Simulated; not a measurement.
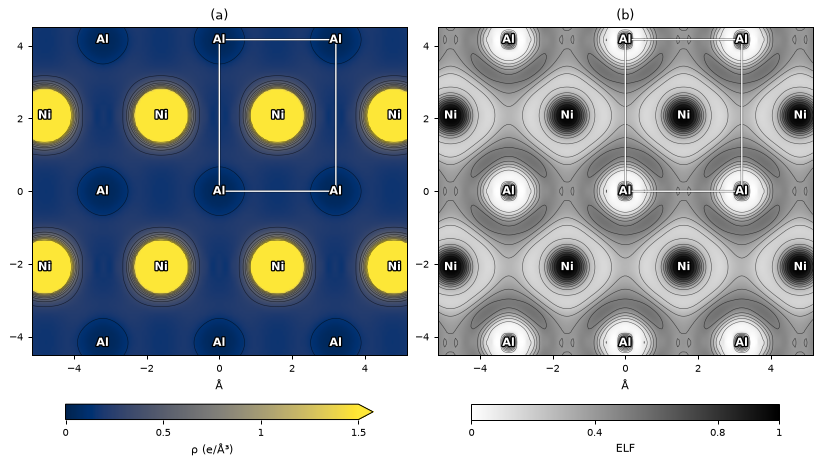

The picture shows: AlNi. (a) valence pseudo-density; (b) ELF on the (110) plane of the conventional cell.

Space group Pmmm; a point of a scan over the structure, not its minimum; a structure from a database of computed crystals, not necessarily the ambient phase; changed on purpose from its base cell (normal strain along x +0.0367, normal strain along y +0.1100); computed pressure about −16 GPa in this cell; computed without spin polarisation; PAW files of the earlier set (soft_1).

All numbers below come from DFT PBE, scalar-relativistic, plane waves, PAW.

The density is the valence pseudo-density of a PAW calculation; it isn't the true density close to the nuclei.

```
CELL_PARAMETERS angstrom
0.00000 0.00000 2.90044
2.11760 -2.11756 0.00000
2.26732 2.26729 0.00000
ATOMIC_POSITIONS crystal
Al 0.00000 0.00000 0.00000
Ni 0.50000 0.50000 0.50000
```

Question: What do the fields say about this system?

Answer: Atoms in the plane: Al and Ni.
Al–Ni (2.63 Å): the density is about 0.24 e/Å³ at the midpoint; the ELF is about 0.40 at the midpoint.
Between the atoms the lowest density in this plane is 0.15 e/Å³.
The features right at Ni lie inside the PAW spheres, where the map follows smoothed inner orbitals and isn't to be read closely.

Run time: the PBE single point behind this (2 atoms in its input) took 42 s of wall time on 2 threads of Arm Neoverse N1, with a peak memory of 0.77 GiB. Command: `dft run input.yaml --threads 2 --pin off --max-ram 4096MiB --backend cpu --events-out ev --progress --plain --runs-dir out`. The host was shared, and the program was a development build.
